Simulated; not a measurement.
# BSiH2 (doublet): PBE, BLYP, r2SCAN, B97M-V, PBE0, B3LYP, wB97M-V, B2PLYP over vertical spin and charge gaps, def2-QZVPP

How well do these functionals follow the top wave-function level for BSiH2 (doublet) over vertical spin and charge gaps?

Method: def2-QZVPP, all electrons in the functionals, frozen cores in the correlation of double hybrids and RPA; program: unnamed code, Gaussian basis.

To be run: PBE, BLYP, r2SCAN, B97M-V, PBE0, B3LYP, wB97M-V, B2PLYP, at charge 0, doublet; charge 0, quartet; charge 1, singlet; charge 1, triplet.

2 further runs of the same task are left out: 2 set aside as unsound or not needed.

## (1) The geometry

The geometry is a PBE0/def2-TZVP stationary point (not a proven minimum).

4 atoms, charge 0, spin multiplicity 2.

Atoms are counted from 1 here; the program's logs count them from 0.

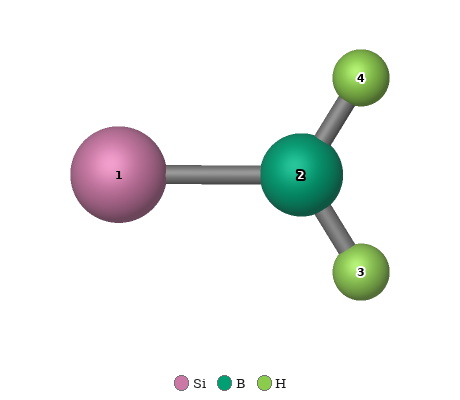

The geometry (silicon pink, boron teal, hydrogen green); atoms are numbered from 1 in the order of the file.

No dispersion term is added; B97M-V, wB97M-V hold VV10 nonlocal correlation. B3LYP takes the VWN-RPA correlation.

The geometry shown and the zero of energy belong to the point charge 0, doublet. The yardstick, UCCSD(T), and other wave-function levels (R restricted, U unrestricted, valence and pair active spaces) come from earlier runs.

## (2) PBE, charge 0, doublet

Input file in.yaml:

```yaml
crystal:
  periodic: [false, false, false]
  atoms:
    - {symbol: Si, position_ang: [0.000000, 0.000000, 0.634524]}
    - {symbol: B, position_ang: [0.000000, 0.000000, -1.290679]}
    - {symbol: H, position_ang: [0.000000, -1.025810, -1.918468]}
    - {symbol: H, position_ang: [0.000000, 1.025810, -1.918468]}
basis:
  gaussian: {orbitals: "def2-QZVPP.json"}
magnetization: {spin_polarized: true, initial_magnetization: 1}
hamiltonian: {xc: {name: PBE}}
output: {orbitals: {seedname: orbitals}}
```

Launch:

```bash
$ dft run in.yaml --threads 2 --pin off --events-out ev --progress --plain --max-ram 23808MiB --backend cuda --devices 0, --max-vram 18GiB
```

Standard output (excerpt; [...] marks lines left out):

```text
Functional definition: PBE
  name "PBE"
  cite "Perdew, Burke & Ernzerhof, Phys. Rev. Lett. 77, 3865 (1996) doi:10.1103/PhysRevLett.77.3865"
  parent pbe
[...]
678 factors; their error is unknown
[...]
mean field -8578.57953780 eV, -315.2569832441 hartree, gradient 3.9e-5 eV, S^2 0.754413; 7 other end points of the search recorded, 0 dependent functions left out
reference -8578.57958143 eV, -315.2569848476 hartree; 11, 10 occupied and 176, 177 virtual orbitals, 678 factors
Total energy: -8578.57958143 eV, -315.2569848476 hartree
```

It took 2.5 s on 1 × H100 (card shared with other runs) with 2 threads of AMD EPYC 7R13, shared host; peak host memory 0.79 GiB.

From the report: ⟨S²⟩ of the determinant 0.754 (pure doublet: 0.75).

## (3) PBE, charge 0, quartet

in.yaml, as its differences from that of step 2:

```diff
@@ -9,3 +9,3 @@
   gaussian: {orbitals: "def2-QZVPP.json"}
-magnetization: {spin_polarized: true, initial_magnetization: 1}
+magnetization: {spin_polarized: true, initial_magnetization: 3}
 hamiltonian: {xc: {name: PBE}}
```

Same command.

Standard output (excerpt; [...] marks lines left out):

```text
Functional definition: PBE
  name "PBE"
  cite "Perdew, Burke & Ernzerhof, Phys. Rev. Lett. 77, 3865 (1996) doi:10.1103/PhysRevLett.77.3865"
  parent pbe
[...]
678 factors; their error is unknown
[...]
mean field -8577.37180694 eV, -315.2125999535 hartree, gradient 3.1e-5 eV, S^2 3.751474; 3 other end points of the search recorded, 0 dependent functions left out
reference -8577.37185283 eV, -315.2126016401 hartree; 12, 9 occupied and 175, 178 virtual orbitals, 678 factors
Total energy: -8577.37185283 eV, -315.2126016401 hartree
```

Run time: 1.8 s. Hardware: 1 × H100 (card shared with other runs) with 2 threads of AMD EPYC 7R13, shared host; peak host memory 0.79 GiB.

From the report: ⟨S²⟩ of the determinant 3.751 (pure quartet: 3.75).

From charge 0, doublet: +116.5 kJ/mol.

## (4) PBE, charge 1, singlet

in.yaml, as its differences from that of step 3:

```diff
@@ -9,3 +9,4 @@
   gaussian: {orbitals: "def2-QZVPP.json"}
-magnetization: {spin_polarized: true, initial_magnetization: 3}
+total_charge: 1
+magnetization: {spin_polarized: true, initial_magnetization: 0}
 hamiltonian: {xc: {name: PBE}}
```

Launched as before.

Standard output (excerpt; [...] marks lines left out):

```text
Functional definition: PBE
  name "PBE"
  cite "Perdew, Burke & Ernzerhof, Phys. Rev. Lett. 77, 3865 (1996) doi:10.1103/PhysRevLett.77.3865"
  parent pbe
[...]
678 factors; their error is unknown
[...]
mean field -8569.94090219 eV, -314.9395192410 hartree, gradient 1.1e-5 eV, S^2 0.462889; 13 other end points of the search recorded, 0 dependent functions left out
reference -8569.94094462 eV, -314.9395208002 hartree; 10, 10 occupied and 177, 177 virtual orbitals, 678 factors
Total energy: -8569.94094462 eV, -314.9395208002 hartree
```

Run time: 2.8 s. Hardware: 1 × H100 (card shared with other runs) with 2 threads of AMD EPYC 7R13, shared host; peak host memory 0.81 GiB.

From the report: ⟨S²⟩ of the determinant 0.463 (pure singlet: 0.00).

From charge 0, doublet: +833.5 kJ/mol.

## (5) PBE, charge 1, triplet

in.yaml, as its differences from that of step 4:

```diff
@@ -10,3 +10,3 @@
 total_charge: 1
-magnetization: {spin_polarized: true, initial_magnetization: 0}
+magnetization: {spin_polarized: true, initial_magnetization: 2}
 hamiltonian: {xc: {name: PBE}}
```

Same command.

Standard output (excerpt; [...] marks lines left out):

```text
Functional definition: PBE
  name "PBE"
  cite "Perdew, Burke & Ernzerhof, Phys. Rev. Lett. 77, 3865 (1996) doi:10.1103/PhysRevLett.77.3865"
  parent pbe
[...]
678 factors; their error is unknown
[...]
mean field -8569.61002624 eV, -314.9273597741 hartree, gradient 1.8e-5 eV, S^2 2.004443; 3 other end points of the search recorded, 0 dependent functions left out
reference -8569.61007193 eV, -314.9273614531 hartree; 11, 9 occupied and 176, 178 virtual orbitals, 678 factors
Total energy: -8569.61007193 eV, -314.9273614531 hartree
```

Wall time 1.4 s (1 × H100 (card shared with other runs) with 2 threads of AMD EPYC 7R13, shared host); peak host memory 0.79 GiB.

From the report: ⟨S²⟩ of the determinant 2.004 (pure triplet: 2.00).

From charge 0, doublet: +865.4 kJ/mol.

## (6) BLYP, charge 0, doublet

in.yaml, as its differences from that of step 5:

```diff
@@ -9,5 +9,3 @@
   gaussian: {orbitals: "def2-QZVPP.json"}
-total_charge: 1
-magnetization: {spin_polarized: true, initial_magnetization: 2}
-hamiltonian: {xc: {name: PBE}}
-output: {orbitals: {seedname: orbitals}}
+magnetization: {spin_polarized: true, initial_magnetization: 1}
+hamiltonian: {xc: {name: BLYP}}
```

Same command.

Standard output (excerpt; [...] marks lines left out):

```text
Functional definition: BLYP
  name "BLYP"
  cite "Becke, Phys. Rev. A 38, 3098 (1988) doi:10.1103/PhysRevA.38.3098"
  cite "Lee, Yang & Parr, Phys. Rev. B 37, 785 (1988) doi:10.1103/PhysRevB.37.785"
[...]
678 factors; their error is unknown
[...]
mean field -8583.66103860 eV, -315.4437249542 hartree, gradient 3.8e-5 eV, S^2 0.752999; 8 other end points of the search recorded, 0 dependent functions left out
reference -8583.66133761 eV, -315.4437359425 hartree; 11, 10 occupied and 176, 177 virtual orbitals, 678 factors
Total energy: -8583.66133761 eV, -315.4437359425 hartree
```

Run time: 2.5 s. Hardware: 1 × H100 (card shared with other runs) with 2 threads of AMD EPYC 7R13, shared host; peak host memory 0.8 GiB.

From the report: ⟨S²⟩ of the determinant 0.753 (pure doublet: 0.75).

## (7) BLYP, charge 0, quartet

in.yaml, as its differences from that of step 6:

```diff
@@ -9,3 +9,3 @@
   gaussian: {orbitals: "def2-QZVPP.json"}
-magnetization: {spin_polarized: true, initial_magnetization: 1}
+magnetization: {spin_polarized: true, initial_magnetization: 3}
 hamiltonian: {xc: {name: BLYP}}
```

Same command.

Standard output (excerpt; [...] marks lines left out):

```text
Functional definition: BLYP
  name "BLYP"
  cite "Becke, Phys. Rev. A 38, 3098 (1988) doi:10.1103/PhysRevA.38.3098"
  cite "Lee, Yang & Parr, Phys. Rev. B 37, 785 (1988) doi:10.1103/PhysRevB.37.785"
[...]
678 factors; their error is unknown
[...]
mean field -8582.24309799 eV, -315.3916165977 hartree, gradient 5.5e-5 eV, S^2 3.751384; 3 other end points of the search recorded, 0 dependent functions left out
reference -8582.24339441 eV, -315.3916274910 hartree; 12, 9 occupied and 175, 178 virtual orbitals, 678 factors
Total energy: -8582.24339441 eV, -315.3916274910 hartree
```

It took 1.9 s on 1 × H100 (card shared with other runs) with 2 threads of AMD EPYC 7R13, shared host; peak host memory 0.78 GiB.

From the report: ⟨S²⟩ of the determinant 3.751 (pure quartet: 3.75).

From charge 0, doublet: +136.8 kJ/mol.

## (8) BLYP, charge 1, singlet

in.yaml, as its differences from that of step 7:

```diff
@@ -9,3 +9,4 @@
   gaussian: {orbitals: "def2-QZVPP.json"}
-magnetization: {spin_polarized: true, initial_magnetization: 3}
+total_charge: 1
+magnetization: {spin_polarized: true, initial_magnetization: 0}
 hamiltonian: {xc: {name: BLYP}}
```

Same command.

Standard output (excerpt; [...] marks lines left out):

```text
Functional definition: BLYP
  name "BLYP"
  cite "Becke, Phys. Rev. A 38, 3098 (1988) doi:10.1103/PhysRevA.38.3098"
  cite "Lee, Yang & Parr, Phys. Rev. B 37, 785 (1988) doi:10.1103/PhysRevB.37.785"
[...]
678 factors; their error is unknown
[...]
mean field -8575.23694145 eV, -315.1341450939 hartree, gradient 1.0e-5 eV, S^2 0.312951; 14 other end points of the search recorded, 0 dependent functions left out
reference -8575.23723597 eV, -315.1341559174 hartree; 10, 10 occupied and 177, 177 virtual orbitals, 678 factors
Total energy: -8575.23723597 eV, -315.1341559174 hartree
```

Wall time 3 s (1 × H100 (card shared with other runs) with 2 threads of AMD EPYC 7R13, shared host); peak host memory 0.82 GiB.

From the report: ⟨S²⟩ of the determinant 0.313 (pure singlet: 0.00).

From charge 0, doublet: +812.8 kJ/mol.

## (9) BLYP, charge 1, triplet

in.yaml, as its differences from that of step 8:

```diff
@@ -10,3 +10,3 @@
 total_charge: 1
-magnetization: {spin_polarized: true, initial_magnetization: 0}
+magnetization: {spin_polarized: true, initial_magnetization: 2}
 hamiltonian: {xc: {name: BLYP}}
```

Same command.

Standard output (excerpt; [...] marks lines left out):

```text
Functional definition: BLYP
  name "BLYP"
  cite "Becke, Phys. Rev. A 38, 3098 (1988) doi:10.1103/PhysRevA.38.3098"
  cite "Lee, Yang & Parr, Phys. Rev. B 37, 785 (1988) doi:10.1103/PhysRevB.37.785"
[...]
678 factors; their error is unknown
[...]
mean field -8574.76211345 eV, -315.1166954869 hartree, gradient 2.1e-5 eV, S^2 2.003141; 3 other end points of the search recorded, 0 dependent functions left out
reference -8574.76240722 eV, -315.1167062826 hartree; 11, 9 occupied and 176, 178 virtual orbitals, 678 factors
Total energy: -8574.76240722 eV, -315.1167062826 hartree
```

It took 1.5 s on 1 × H100 (card shared with other runs) with 2 threads of AMD EPYC 7R13, shared host; peak host memory 0.79 GiB.

From the report: ⟨S²⟩ of the determinant 2.003 (pure triplet: 2.00).

From charge 0, doublet: +858.6 kJ/mol.

## (10) r2SCAN, charge 0, doublet

in.yaml, as its differences from that of step 9:

```diff
@@ -9,4 +9,3 @@
   gaussian: {orbitals: "def2-QZVPP.json"}
-total_charge: 1
-magnetization: {spin_polarized: true, initial_magnetization: 2}
-hamiltonian: {xc: {name: BLYP}}
+magnetization: {spin_polarized: true, initial_magnetization: 1}
+hamiltonian: {xc: {name: r2SCAN}}
```

Same command.

Standard output (excerpt; [...] marks lines left out):

```text
Functional definition: r2SCAN
  name "r2SCAN"
  cite "Furness, Kaplan, Ning, Perdew & Sun, J. Phys. Chem. Lett. 11, 8208 (2020) doi:10.1021/acs.jpclett.0c02405"
  cite "Furness, Kaplan, Ning, Perdew & Sun, J. Phys. Chem. Lett. 11, 9248 (2020) doi:10.1021/acs.jpclett.0c03077"
  parent r2scan
[...]
678 factors; their error is unknown
[...]
mean field -8582.49127881 eV, -315.4007370748 hartree, gradient 3.8e-6 eV, S^2 0.758525; 3 other end points of the search recorded, 0 dependent functions left out
reference -8582.49129729 eV, -315.4007377539 hartree; 11, 10 occupied and 176, 177 virtual orbitals, 678 factors
Total energy: -8582.49129729 eV, -315.4007377539 hartree
```

Run time: 2.3 s. Hardware: 1 × H100 (card shared with other runs) with 2 threads of AMD EPYC 7R13, shared host; peak host memory 0.83 GiB.

From the report: ⟨S²⟩ of the determinant 0.759 (pure doublet: 0.75).

## (11) r2SCAN, charge 0, quartet

in.yaml, as its differences from that of step 10:

```diff
@@ -9,3 +9,3 @@
   gaussian: {orbitals: "def2-QZVPP.json"}
-magnetization: {spin_polarized: true, initial_magnetization: 1}
+magnetization: {spin_polarized: true, initial_magnetization: 3}
 hamiltonian: {xc: {name: r2SCAN}}
```

The command is unchanged.

Standard output (excerpt; [...] marks lines left out):

```text
Functional definition: r2SCAN
  name "r2SCAN"
  cite "Furness, Kaplan, Ning, Perdew & Sun, J. Phys. Chem. Lett. 11, 8208 (2020) doi:10.1021/acs.jpclett.0c02405"
  cite "Furness, Kaplan, Ning, Perdew & Sun, J. Phys. Chem. Lett. 11, 9248 (2020) doi:10.1021/acs.jpclett.0c03077"
  parent r2scan
[...]
678 factors; their error is unknown
[...]
mean field -8581.42267869 eV, -315.3614667446 hartree, gradient 3.6e-5 eV, S^2 3.752338; 0 other end points of the search recorded, 0 dependent functions left out
reference -8581.42269763 eV, -315.3614674407 hartree; 12, 9 occupied and 175, 178 virtual orbitals, 678 factors
Total energy: -8581.42269763 eV, -315.3614674407 hartree
```

It took 1.7 s on 1 × H100 (card shared with other runs) with 2 threads of AMD EPYC 7R13, shared host; peak host memory 0.81 GiB.

From the report: ⟨S²⟩ of the determinant 3.752 (pure quartet: 3.75).

From charge 0, doublet: +103.1 kJ/mol.

## (12) r2SCAN, charge 1, singlet

in.yaml, as its differences from that of step 11:

```diff
@@ -9,3 +9,4 @@
   gaussian: {orbitals: "def2-QZVPP.json"}
-magnetization: {spin_polarized: true, initial_magnetization: 3}
+total_charge: 1
+magnetization: {spin_polarized: true, initial_magnetization: 0}
 hamiltonian: {xc: {name: r2SCAN}}
```

The command is unchanged.

Standard output (excerpt; [...] marks lines left out):

```text
Functional definition: r2SCAN
  name "r2SCAN"
  cite "Furness, Kaplan, Ning, Perdew & Sun, J. Phys. Chem. Lett. 11, 8208 (2020) doi:10.1021/acs.jpclett.0c02405"
  cite "Furness, Kaplan, Ning, Perdew & Sun, J. Phys. Chem. Lett. 11, 9248 (2020) doi:10.1021/acs.jpclett.0c03077"
  parent r2scan
[...]
678 factors; their error is unknown
[...]
mean field -8573.85149397 eV, -315.0832308380 hartree, gradient 1.9e-5 eV, S^2 0.649807; 13 other end points of the search recorded, 0 dependent functions left out
reference -8573.85150985 eV, -315.0832314218 hartree; 10, 10 occupied and 177, 177 virtual orbitals, 678 factors
Total energy: -8573.85150985 eV, -315.0832314218 hartree
```

Run time: 4.2 s. Hardware: 1 × H100 (card shared with other runs) with 2 threads of AMD EPYC 7R13, shared host; peak host memory 0.84 GiB.

From the report: ⟨S²⟩ of the determinant 0.650 (pure singlet: 0.00). The determinant is far from a pure spin state, so its energy mixes those of several spin states (harmless only where they are near-degenerate, as at dissociation).

From charge 0, doublet: +833.6 kJ/mol.

## (13) r2SCAN, charge 1, triplet

in.yaml, as its differences from that of step 12:

```diff
@@ -10,3 +10,3 @@
 total_charge: 1
-magnetization: {spin_polarized: true, initial_magnetization: 0}
+magnetization: {spin_polarized: true, initial_magnetization: 2}
 hamiltonian: {xc: {name: r2SCAN}}
```

Launched as before.

Standard output (excerpt; [...] marks lines left out):

```text
Functional definition: r2SCAN
  name "r2SCAN"
  cite "Furness, Kaplan, Ning, Perdew & Sun, J. Phys. Chem. Lett. 11, 8208 (2020) doi:10.1021/acs.jpclett.0c02405"
  cite "Furness, Kaplan, Ning, Perdew & Sun, J. Phys. Chem. Lett. 11, 9248 (2020) doi:10.1021/acs.jpclett.0c03077"
  parent r2scan
[...]
678 factors; their error is unknown
[...]
mean field -8573.54464952 eV, -315.0719545125 hartree, gradient 3.7e-5 eV, S^2 2.008546; 0 other end points of the search recorded, 0 dependent functions left out
reference -8573.54466648 eV, -315.0719551360 hartree; 11, 9 occupied and 176, 178 virtual orbitals, 678 factors
Total energy: -8573.54466648 eV, -315.0719551360 hartree
```

It took 1.3 s on 1 × H100 (card shared with other runs) with 2 threads of AMD EPYC 7R13, shared host; peak host memory 0.81 GiB.

From the report: ⟨S²⟩ of the determinant 2.009 (pure triplet: 2.00).

From charge 0, doublet: +863.2 kJ/mol.

(Continued in part 2 of 3.)
